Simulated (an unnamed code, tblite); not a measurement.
# The cluster Fe₂S: which spin state is lowest

Aim: set other spin states of the cluster Fe₂S against its singlet, on many levels of theory.

Computed with the unnamed code, Gaussian basis. Level: as each input shows.

The runs, in order: triplet, relaxed (GFN1-xTB, GFN2-xTB, PBE0-D4/def2-TZVP, PBE-D4/def2-TZVP, r2SCAN-D4/def2-TZVP, B2PLYP/def2-TZVP, LDA/def2-TZVP, ωB97X-V/def2-TZVP, LC-ωPBE/def2-TZVP, revPBE-D4/def2-TZVP, PBE+5HF/def2-TZVP, PBE+10HF/def2-TZVP, PBE+15HF/def2-TZVP, PBE+35HF/def2-TZVP, PBE+50HF/def2-TZVP, HF/STO-3G, RPA/def2-TZVP); quintet, relaxed (GFN1-xTB, GFN2-xTB, PBE0-D4/def2-TZVP, PBE-D4/def2-TZVP, r2SCAN-D4/def2-TZVP, B2PLYP/def2-TZVP, LDA/def2-TZVP, ωB97X-V/def2-TZVP, LC-ωPBE/def2-TZVP, revPBE-D4/def2-TZVP, PBE+5HF/def2-TZVP, PBE+10HF/def2-TZVP, PBE+15HF/def2-TZVP, PBE+35HF/def2-TZVP, PBE+50HF/def2-TZVP, HF/STO-3G, RPA/def2-TZVP); broken-symmetry singlet, at the geometry of the singlet (PBE0-D4/def2-TZVP, PBE-D4/def2-TZVP, r2SCAN-D4/def2-TZVP); the singlet's energies come from earlier runs.

### 1 The structure

The geometry is that of the singlet, from an earlier relaxation (B3LYP-D4/def2-TZVP). At that level it is the lowest of the isomers that a small search found.

3 atoms, charge 0, spin multiplicity 1.

Atoms are counted from 1 here; the program's logs count them from 0.

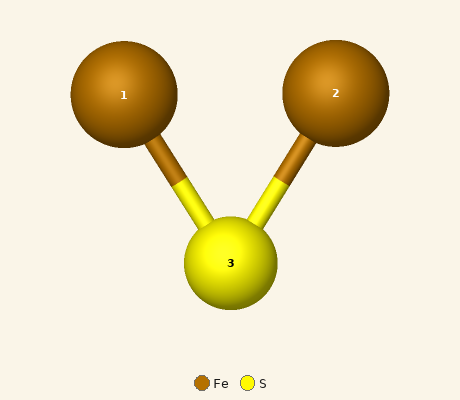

The geometry (iron orange, sulfur yellow); atoms are numbered from 1 in the order of the file.

No spin-orbit coupling is included.

### 2 Relaxing the triplet

Input file in.yaml:

```yaml
crystal:
  periodic: [false, false, false]
  atoms:
    - {symbol: Fe, position_ang: [-0.807069, 0.971638, -0.009969]}
    - {symbol: Fe, position_ang: [1.256577, 0.129012, -0.006175]}
    - {symbol: S, position_ang: [-0.449507, -1.100660, 0.016144]}
basis:
  gaussian: {orbitals: def2-TZVP}
magnetization: {spin_polarized: true, initial_magnetization: 2}
hamiltonian: {xc: {name: B3LYP}, dispersion: d4}
scf: {lower_state_search: "off"}
output: {orbitals: {seedname: orbitals}}
relax: {f_tol: 0.02, max_steps: 100}
```

On the command line:

```sh
$ dft run in.yaml --threads 4 --pin off --events-out ev --progress --plain --max-ram 3916MiB
```

The log of the run (excerpt; [...] marks lines left out):

```text
Functional definition: B3LYP
  name "B3LYP"
  cite "Stephens, Devlin, Chabalowski & Frisch, J. Phys. Chem. 98, 11623 (1994) doi:10.1021/j100096a001"
  cite "Becke, Phys. Rev. A 38, 3098 (1988) doi:10.1103/PhysRevA.38.3098"
  cite "Lee, Yang & Parr, Phys. Rev. B 37, 785 (1988) doi:10.1103/PhysRevB.37.785"
  cite "Vosko, Wilk & Nusair, Can. J. Phys. 58, 1200 (1980) doi:10.1139/p80-159"
[...]
1166 factors; integrals over basis functions are off by at most 2.8e-4 eV
[...]
mean field -79611.98140963 eV, -2925.6863538649 hartree, gradient 2.8e-6 eV, S^2 4.275579; 0 other end points of the search recorded, 0 dependent functions left out
[...]
relax step   7: F+E_penalty+E_count = -79612.31657272 eV  Δ(F+E_penalty+E_count) = -6.135e-8 eV  max|allowed force component| = 1.973e-4 eV/Å  Δτ_max = 0.0001 Å  (67 SCF iters, accepted)
Total energy: -79612.31677374 eV, -2925.6986782686 hartree
Atom 0 at    -0.921449     1.024450    -0.010260 Å, force    -0.000008     0.000197    -0.000002 eV/Å
Atom 1 at     1.356176     0.072760    -0.005786 Å, force    -0.000112    -0.000029     0.000001 eV/Å
Atom 2 at    -0.434726    -1.097220     0.016046 Å, force     0.000120    -0.000169     0.000002 eV/Å
Dipole moment:     0.297379     0.800485    -0.004550 e Å
Checks for a lower state left out: stability, starts, cluster_reference, orbital_swaps, neighbouring_geometries, increment
```

It took 31 s on 4 threads of AMD EPYC 7B13, shared host.

Step by step:

```
step  energy from step 1 (eV)  largest force component (eV/Å)
   1                   0.0000                          1.6406
   2                  -0.1085                          0.8261
   3                  -0.1656                          0.1524
   4                  -0.1695                          0.0383
   5                  -0.1696                          0.0064
   6                  -0.1696                          0.0010
   7                  -0.1696                          0.0002
```

The force was under the threshold of 0.02 eV/Å already at step 5, but the program went on to step 7.

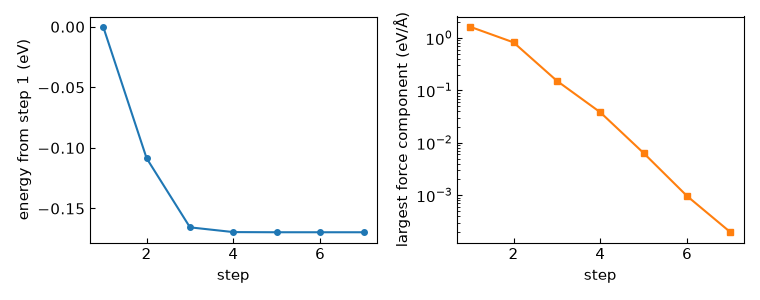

Energy and force, step by step.

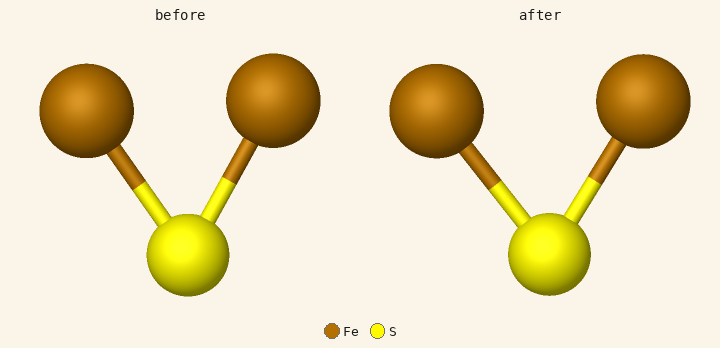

The geometry before (left) and after (right).

Distances of close pairs at the start and the end, largest changes first:

```
   bond  before (Å)  after (Å)  change (Å)
Fe1–Fe2       2.229      2.468      +0.239
 Fe1–S3       2.103      2.177      +0.074
 Fe2–S3       2.103      2.139      +0.036
```

### 3 Triplet, GFN1-xTB

Tight binding, by tblite at 300 K electronic temperature and without a spin-polarisation term:

```python
tblite.interface.Calculator('GFN1-xTB', numbers, positions, charge=0, uhf=2).singlepoint()
```

Energy -260.1014 eV.

### 4 Triplet, GFN2-xTB

Tight binding, by tblite at 300 K electronic temperature and without a spin-polarisation term:

```python
tblite.interface.Calculator('GFN2-xTB', numbers, positions, charge=0, uhf=2).singlepoint()
```

Energy -254.5057 eV.

### 5 Triplet, PBE0-D4/def2-TZVP

start.molden holds the orbitals of an earlier run on this state, given as this run's starting guess.

Input file in.yaml:

```yaml
crystal:
  periodic: [false, false, false]
  atoms:
    - {symbol: Fe, position_ang: [-0.921449, 1.024450, -0.010260]}
    - {symbol: Fe, position_ang: [1.356176, 0.072760, -0.005786]}
    - {symbol: S, position_ang: [-0.434726, -1.097220, 0.016046]}
basis:
  gaussian: {orbitals: def2-TZVP, initial_orbitals: start.molden}
magnetization: {spin_polarized: true, initial_magnetization: 2}
hamiltonian: {xc: pbe0, dispersion: d4}
output: {orbitals: {seedname: orbitals}}
```

The command is unchanged.

The log of the run (excerpt; [...] marks lines left out):

```text
Functional definition: PBE0
  name "PBE0"
  cite "Adamo & Barone, J. Chem. Phys. 110, 6158 (1999) doi:10.1063/1.478522"
  cite "Perdew, Burke & Ernzerhof, Phys. Rev. Lett. 77, 3865 (1996) doi:10.1103/PhysRevLett.77.3865"
  parent pbe
[...]
1100 factors; integrals over basis functions are off by at most 8.4e-4 eV
[...]
mean field -79594.44594600 eV, -2925.0419374624 hartree, gradient 2.0e-6 eV, S^2 4.925427; 17 other end points of the search recorded, 0 dependent functions left out
reference -79594.44597614 eV, -2925.0419385701 hartree; 35, 33 occupied and 92, 94 virtual orbitals, 1100 factors
Total energy: -79594.52799372 eV, -2925.0449526603 hartree
```

Wall time 99 s (4 threads of AMD EPYC 7B13, shared host); peak memory 0.66 GiB.

Report: HOMO -4.68 eV, LUMO -3.08 eV (over both spins); ⟨S²⟩ 4.925 (pure: 2.00); the next solution that the search met lies 0.023 eV higher. Doubts: spin contamination.

### 6 Triplet, PBE-D4/def2-TZVP

Edit in.yaml of step 5 so:

```diff
@@ -9,3 +9,4 @@
 magnetization: {spin_polarized: true, initial_magnetization: 2}
-hamiltonian: {xc: pbe0, dispersion: d4}
+hamiltonian: {xc: pbe, dispersion: d4}
+scf: {omitted_lower_state_checks: [starts]}
 output: {orbitals: {seedname: orbitals}}
```

Same command.

The log of the run (excerpt; [...] marks lines left out):

```text
Functional definition: PBE
  name "PBE"
  cite "Perdew, Burke & Ernzerhof, Phys. Rev. Lett. 77, 3865 (1996) doi:10.1103/PhysRevLett.77.3865"
  parent pbe
[...]
1133 factors; their error is unknown
[...]
mean field -79593.69382762 eV, -2925.0142976215 hartree, gradient 2.8e-6 eV, S^2 4.448547; 1 other end points of the search recorded, 0 dependent functions left out
reference -79593.69386517 eV, -2925.0142990015 hartree; 35, 33 occupied and 92, 94 virtual orbitals, 1133 factors
Total energy: -79593.79173249 eV, -2925.0178955593 hartree
Checks for a lower state left out: starts
```

Run time: 11 s. Hardware: 4 threads of AMD EPYC 7B13, shared host.

HOMO -3.96 eV, LUMO -4.25 eV (over both spins; with the spin held, an empty level of the minority spin lies below the top filled one); ⟨S²⟩ 4.449 (pure: 2.00); the next solution that the search met lies 0.003 eV higher. Doubts: spin contamination.

### 7 Triplet, r2SCAN-D4/def2-TZVP

Edit in.yaml of step 6 so:

```diff
@@ -9,3 +9,3 @@
 magnetization: {spin_polarized: true, initial_magnetization: 2}
-hamiltonian: {xc: pbe, dispersion: d4}
+hamiltonian: {xc: r2scan, dispersion: d4}
 scf: {omitted_lower_state_checks: [starts]}
```

Launched as before.

The log of the run (excerpt; [...] marks lines left out):

```text
Functional definition: r2SCAN
  name "r2SCAN"
  cite "Furness, Kaplan, Ning, Perdew & Sun, J. Phys. Chem. Lett. 11, 8208 (2020) doi:10.1021/acs.jpclett.0c02405"
  cite "Furness, Kaplan, Ning, Perdew & Sun, J. Phys. Chem. Lett. 11, 9248 (2020) doi:10.1021/acs.jpclett.0c03077"
  parent r2scan
[...]
1133 factors; their error is unknown
[...]
mean field -79609.10174601 eV, -2925.5805281785 hartree, gradient 3.4e-6 eV, S^2 4.903760; 0 other end points of the search recorded, 0 dependent functions left out
reference -79609.10176630 eV, -2925.5805289243 hartree; 35, 33 occupied and 92, 94 virtual orbitals, 1133 factors
Total energy: -79609.11902232 eV, -2925.5811630714 hartree
Checks for a lower state left out: starts
```

Wall time 14 s (4 threads of AMD EPYC 7B13, shared host).

From the report: HOMO -4.05 eV, LUMO -4.04 eV (over both spins); ⟨S²⟩ 4.904 (pure: 2.00). Doubts: spin contamination.

### 8 Triplet, B2PLYP/def2-TZVP

Edit in.yaml of step 7 so:

```diff
@@ -9,4 +9,3 @@
 magnetization: {spin_polarized: true, initial_magnetization: 2}
-hamiltonian: {xc: r2scan, dispersion: d4}
+hamiltonian: {xc: {name: B2PLYP}}
 scf: {omitted_lower_state_checks: [starts]}
-output: {orbitals: {seedname: orbitals}}
```

Launched as before.

The log of the run (excerpt; [...] marks lines left out):

```text
Functional definition: B2PLYP
  name "B2PLYP"
  cite "Grimme, J. Chem. Phys. 124, 034108 (2006) doi:10.1063/1.2148954"
  cite "Becke, Phys. Rev. A 38, 3098 (1988) doi:10.1103/PhysRevA.38.3098"
  cite "Lee, Yang & Parr, Phys. Rev. B 37, 785 (1988) doi:10.1103/PhysRevB.37.785"
[...]
1100 factors; integrals over basis functions are off by at most 8.4e-4 eV
[...]
mean field -79585.55532921 eV, -2924.7152133215 hartree, gradient 2.6e-6 eV, S^2 5.338301; 0 other end points of the search recorded, 0 dependent functions left out
15 core orbitals not correlated: weight in the atoms' cores, before any rotation towards them, 1.000 or more for the frozen orbitals, at most 0.000 for the correlated occupied ones
reference -79585.55545487 eV, -2924.7152179394 hartree; 20, 18 occupied and 92, 94 virtual orbitals, 1100 factors
second order -35.80448707 eV of doubles, -0.00000000 eV of singles
Total energy: -79595.22266638 eV, -2925.0704814098 hartree
Checks for a lower state left out: starts
```

Wall time 27 s (4 threads of AMD EPYC 7B13, shared host); peak memory 0.58 GiB.

From the report: ⟨S²⟩ 5.338 (pure: 2.00). Doubts: spin contamination.

### 9 Triplet, LDA/def2-TZVP

Edit in.yaml of step 8 so:

```diff
@@ -9,3 +9,4 @@
 magnetization: {spin_polarized: true, initial_magnetization: 2}
-hamiltonian: {xc: {name: B2PLYP}}
+hamiltonian: {xc: lda}
 scf: {omitted_lower_state_checks: [starts]}
+output: {orbitals: {seedname: orbitals}}
```

Same command.

The log of the run (excerpt; [...] marks lines left out):

```text
Functional definition: SPW92
  name "SPW92"
  cite "Dirac, Proc. Camb. Phil. Soc. 26, 376 (1930) doi:10.1017/S0305004100016108"
  cite "Slater, Phys. Rev. 81, 385 (1951) doi:10.1103/PhysRev.81.385"
  cite "Perdew & Wang, Phys. Rev. B 45, 13244 (1992) doi:10.1103/PhysRevB.45.13244"
[...]
1133 factors; their error is unknown
[...]
mean field -79440.37083682 eV, -2919.3797816357 hartree, gradient 2.3e-6 eV, S^2 4.191566; 0 other end points of the search recorded, 0 dependent functions left out
reference -79440.37087063 eV, -2919.3797828782 hartree; 35, 33 occupied and 92, 94 virtual orbitals, 1133 factors
Total energy: -79440.37087063 eV, -2919.3797828782 hartree
Checks for a lower state left out: starts
```

Wall time 3.1 s (4 threads of AMD EPYC 7B13, shared host).

Report: HOMO -4.07 eV, LUMO -4.57 eV (over both spins; with the spin held, an empty level of the minority spin lies below the top filled one); ⟨S²⟩ 4.192 (pure: 2.00). Doubts: spin contamination.

### 10 Triplet, ωB97X-V/def2-TZVP

Edit in.yaml of step 9 so:

```diff
@@ -9,3 +9,3 @@
 magnetization: {spin_polarized: true, initial_magnetization: 2}
-hamiltonian: {xc: lda}
+hamiltonian: {xc: {name: wB97X-V}}
 scf: {omitted_lower_state_checks: [starts]}
```

The command is unchanged.

The log of the run (excerpt; [...] marks lines left out):

```text
Functional definition: wB97X-V
  name "wB97X-V"
  cite "Mardirossian & Head-Gordon, Phys. Chem. Chem. Phys. 16, 9904 (2014) doi:10.1039/C3CP54374A"
  cite "Becke, J. Chem. Phys. 107, 8554 (1997) doi:10.1063/1.475007"
  cite "Vydrov & Van Voorhis, J. Chem. Phys. 133, 244103 (2010) doi:10.1063/1.3521275"
[...]
      + integral(e_c_pw_opposite_spin*poly(b97_u_opposite, cos0, cos1)) + vv10(b, c)
[...]
1100 factors; integrals over basis functions are off by at most 8.4e-4 eV
192 factors; integrals over basis functions are off by at most 2.8e-5 eV
[...]
mean field -79599.97684445 eV, -2925.2451942314 hartree, gradient 4.4e-6 eV, S^2 4.922439; 1 other end points of the search recorded, 0 dependent functions left out
reference -79599.97684505 eV, -2925.2451942535 hartree; 35, 33 occupied and 92, 94 virtual orbitals, 1100 factors
Total energy: -79599.97684505 eV, -2925.2451942535 hartree
Checks for a lower state left out: starts
```

Wall time 76 s (4 threads of AMD EPYC 7B13, shared host); peak memory 0.79 GiB.

Report: HOMO -6.56 eV, LUMO -1.10 eV (over both spins); ⟨S²⟩ 4.922 (pure: 2.00); the next solution that the search met lies 0.003 eV higher. Doubts: spin contamination.

### 11 Triplet, LC-ωPBE/def2-TZVP

Edit in.yaml of step 10 so:

```diff
@@ -9,3 +9,3 @@
 magnetization: {spin_polarized: true, initial_magnetization: 2}
-hamiltonian: {xc: {name: wB97X-V}}
+hamiltonian: {xc: {name: LC-wPBE}}
 scf: {omitted_lower_state_checks: [starts]}
```

Same command.

The log of the run (excerpt; [...] marks lines left out):

```text
Functional definition: LC-wPBE
  name "LC-wPBE"
  cite "Vydrov & Scuseria, J. Chem. Phys. 125, 234109 (2006) doi:10.1063/1.2409292"
  cite "Heyd & Scuseria, J. Chem. Phys. 120, 7274 (2004) doi:10.1063/1.1668634"
  cite "Ernzerhof & Perdew, J. Chem. Phys. 109, 3313 (1998) doi:10.1063/1.476928"
  cite "Perdew, Burke & Ernzerhof, Phys. Rev. Lett. 77, 3865 (1996) doi:10.1103/PhysRevLett.77.3865"
  parent pbe
[...]
1133 factors; their error is unknown
256 factors; integrals over basis functions are off by at most 9.8e-5 eV
[...]
mean field -79596.13789721 eV, -2925.1041155225 hartree, gradient 7.9e-6 eV, S^2 4.936612; 1 other end points of the search recorded, 0 dependent functions left out
reference -79596.13789722 eV, -2925.1041155227 hartree; 35, 33 occupied and 92, 94 virtual orbitals, 1133 factors
Total energy: -79596.13789722 eV, -2925.1041155227 hartree
Checks for a lower state left out: starts
```

Run time: 23 s. Hardware: 4 threads of AMD EPYC 7B13, shared host.

HOMO -6.88 eV, LUMO -0.94 eV (over both spins); ⟨S²⟩ 4.937 (pure: 2.00); the next solution that the search met lies 0.003 eV higher. Doubts: spin contamination.

### 12 Triplet, revPBE-D4/def2-TZVP

Edit in.yaml of step 11 so:

```diff
@@ -9,3 +9,3 @@
 magnetization: {spin_polarized: true, initial_magnetization: 2}
-hamiltonian: {xc: {name: LC-wPBE}}
+hamiltonian: {xc: {name: revPBE}, dispersion: d4}
 scf: {omitted_lower_state_checks: [starts]}
```

Launched as before.

The log of the run (excerpt; [...] marks lines left out):

```text
Functional definition: revPBE
  name "revPBE"
  cite "Zhang & Yang, Phys. Rev. Lett. 80, 890 (1998) doi:10.1103/PhysRevLett.80.890"
  cite "Perdew, Burke & Ernzerhof, Phys. Rev. Lett. 77, 3865 (1996) doi:10.1103/PhysRevLett.77.3865"
[...]
1133 factors; their error is unknown
[...]
mean field -79603.73013041 eV, -2925.3831249464 hartree, gradient 3.0e-6 eV, S^2 4.563897; 1 other end points of the search recorded, 0 dependent functions left out
reference -79603.73017816 eV, -2925.3831267011 hartree; 35, 33 occupied and 92, 94 virtual orbitals, 1133 factors
Total energy: -79603.93981626 eV, -2925.3908307593 hartree
Checks for a lower state left out: starts
```

Wall time 23 s (4 threads of AMD EPYC 7B13, shared host).

From the report: HOMO -3.82 eV, LUMO -4.16 eV (over both spins; with the spin held, an empty level of the minority spin lies below the top filled one); ⟨S²⟩ 4.564 (pure: 2.00). Doubts: spin contamination.

### 13 Triplet, PBE+5HF/def2-TZVP

Edit in.yaml of step 12 so:

```diff
@@ -9,3 +9,3 @@
 magnetization: {spin_polarized: true, initial_magnetization: 2}
-hamiltonian: {xc: {name: revPBE}, dispersion: d4}
+hamiltonian: {xc: {text: "exchange = 0.95*pbe_x + 0.05*exact_x\ncorrelation = pbe_c"}}
 scf: {omitted_lower_state_checks: [starts]}
```

Same command.

The log of the run (excerpt; [...] marks lines left out):

```text
Functional definition: unnamed
[...]
1100 factors; integrals over basis functions are off by at most 8.4e-4 eV
[...]
mean field -79593.67926773 eV, -2925.0137625557 hartree, gradient 9.5e-6 eV, S^2 4.664225; 0 other end points of the search recorded, 0 dependent functions left out
reference -79593.67930498 eV, -2925.0137639245 hartree; 35, 33 occupied and 92, 94 virtual orbitals, 1100 factors
Total energy: -79593.67930498 eV, -2925.0137639245 hartree
Checks for a lower state left out: starts
```

Run time: 19 s. Hardware: 4 threads of AMD EPYC 7B13, shared host; peak memory 0.56 GiB.

Report: HOMO -4.06 eV, LUMO -3.98 eV (over both spins); ⟨S²⟩ 4.664 (pure: 2.00). Doubts: spin contamination.

### 14 Triplet, PBE+10HF/def2-TZVP

Edit in.yaml of step 13 so:

```diff
@@ -9,3 +9,3 @@
 magnetization: {spin_polarized: true, initial_magnetization: 2}
-hamiltonian: {xc: {text: "exchange = 0.95*pbe_x + 0.05*exact_x\ncorrelation = pbe_c"}}
+hamiltonian: {xc: {text: "exchange = 0.90*pbe_x + 0.10*exact_x\ncorrelation = pbe_c"}}
 scf: {omitted_lower_state_checks: [starts]}
```

Launched as before.

The log of the run (excerpt; [...] marks lines left out):

```text
Functional definition: unnamed
[...]
1100 factors; integrals over basis functions are off by at most 8.4e-4 eV
[...]
mean field -79593.78182303 eV, -2925.0175313933 hartree, gradient 1.6e-6 eV, S^2 4.690477; 1 other end points of the search recorded, 0 dependent functions left out
reference -79593.78185824 eV, -2925.0175326874 hartree; 35, 33 occupied and 92, 94 virtual orbitals, 1100 factors
Total energy: -79593.78185824 eV, -2925.0175326874 hartree
Checks for a lower state left out: starts
```

Wall time 34 s (4 threads of AMD EPYC 7B13, shared host); peak memory 0.64 GiB.

Report: HOMO -4.35 eV, LUMO -3.68 eV (over both spins); ⟨S²⟩ 4.690 (pure: 2.00); the next solution that the search met lies 0.007 eV higher. Doubts: spin contamination.

### 15 Triplet, PBE+15HF/def2-TZVP

Edit in.yaml of step 14 so:

```diff
@@ -9,3 +9,3 @@
 magnetization: {spin_polarized: true, initial_magnetization: 2}
-hamiltonian: {xc: {text: "exchange = 0.90*pbe_x + 0.10*exact_x\ncorrelation = pbe_c"}}
+hamiltonian: {xc: {text: "exchange = 0.85*pbe_x + 0.15*exact_x\ncorrelation = pbe_c"}}
 scf: {omitted_lower_state_checks: [starts]}
```

Launched as before.

The log of the run (excerpt; [...] marks lines left out):

```text
Functional definition: unnamed
[...]
1100 factors; integrals over basis functions are off by at most 8.4e-4 eV
[...]
mean field -79593.94585721 eV, -2925.0235595382 hartree, gradient 8.6e-6 eV, S^2 4.835934; 0 other end points of the search recorded, 0 dependent functions left out
reference -79593.94589101 eV, -2925.0235607805 hartree; 35, 33 occupied and 92, 94 virtual orbitals, 1100 factors
Total energy: -79593.94589101 eV, -2925.0235607805 hartree
Checks for a lower state left out: starts
```

Run time: 9 s. Hardware: 4 threads of AMD EPYC 7B13, shared host.

HOMO -4.38 eV, LUMO -3.50 eV (over both spins); ⟨S²⟩ 4.836 (pure: 2.00). Doubts: spin contamination.

### 16 Triplet, PBE+35HF/def2-TZVP

Edit in.yaml of step 15 so:

```diff
@@ -9,3 +9,3 @@
 magnetization: {spin_polarized: true, initial_magnetization: 2}
-hamiltonian: {xc: {text: "exchange = 0.85*pbe_x + 0.15*exact_x\ncorrelation = pbe_c"}}
+hamiltonian: {xc: {text: "exchange = 0.65*pbe_x + 0.35*exact_x\ncorrelation = pbe_c"}}
 scf: {omitted_lower_state_checks: [starts]}
```

Same command.

The log of the run (excerpt; [...] marks lines left out):

```text
Functional definition: unnamed
[...]
1100 factors; integrals over basis functions are off by at most 8.4e-4 eV
[...]
mean field -79595.09653817 eV, -2925.0658462835 hartree, gradient 1.9e-6 eV, S^2 4.972924; 0 other end points of the search recorded, 0 dependent functions left out
reference -79595.09656456 eV, -2925.0658472535 hartree; 35, 33 occupied and 92, 94 virtual orbitals, 1100 factors
Total energy: -79595.09656456 eV, -2925.0658472535 hartree
Checks for a lower state left out: starts
```

It took 9 s on 4 threads of AMD EPYC 7B13, shared host.

Report: HOMO -4.99 eV, LUMO -2.70 eV (over both spins); ⟨S²⟩ 4.973 (pure: 2.00). Doubts: spin contamination.

### 17 Triplet, PBE+50HF/def2-TZVP

Edit in.yaml of step 16 so:

```diff
@@ -9,3 +9,3 @@
 magnetization: {spin_polarized: true, initial_magnetization: 2}
-hamiltonian: {xc: {text: "exchange = 0.65*pbe_x + 0.35*exact_x\ncorrelation = pbe_c"}}
+hamiltonian: {xc: {text: "exchange = 0.50*pbe_x + 0.50*exact_x\ncorrelation = pbe_c"}}
 scf: {omitted_lower_state_checks: [starts]}
```

Same command.

The log of the run (excerpt; [...] marks lines left out):

```text
Functional definition: unnamed
[...]
1100 factors; integrals over basis functions are off by at most 8.4e-4 eV
[...]
mean field -79596.27011977 eV, -2925.1089746120 hartree, gradient 6.1e-6 eV, S^2 5.019671; 0 other end points of the search recorded, 0 dependent functions left out
reference -79596.27014039 eV, -2925.1089753697 hartree; 35, 33 occupied and 92, 94 virtual orbitals, 1100 factors
Total energy: -79596.27014039 eV, -2925.1089753697 hartree
Checks for a lower state left out: starts
```

Wall time 15 s (4 threads of AMD EPYC 7B13, shared host); peak memory 0.56 GiB.

Report: HOMO -5.47 eV, LUMO -2.18 eV (over both spins); ⟨S²⟩ 5.020 (pure: 2.00). Doubts: spin contamination.

(Continued in part 2 of 3.)
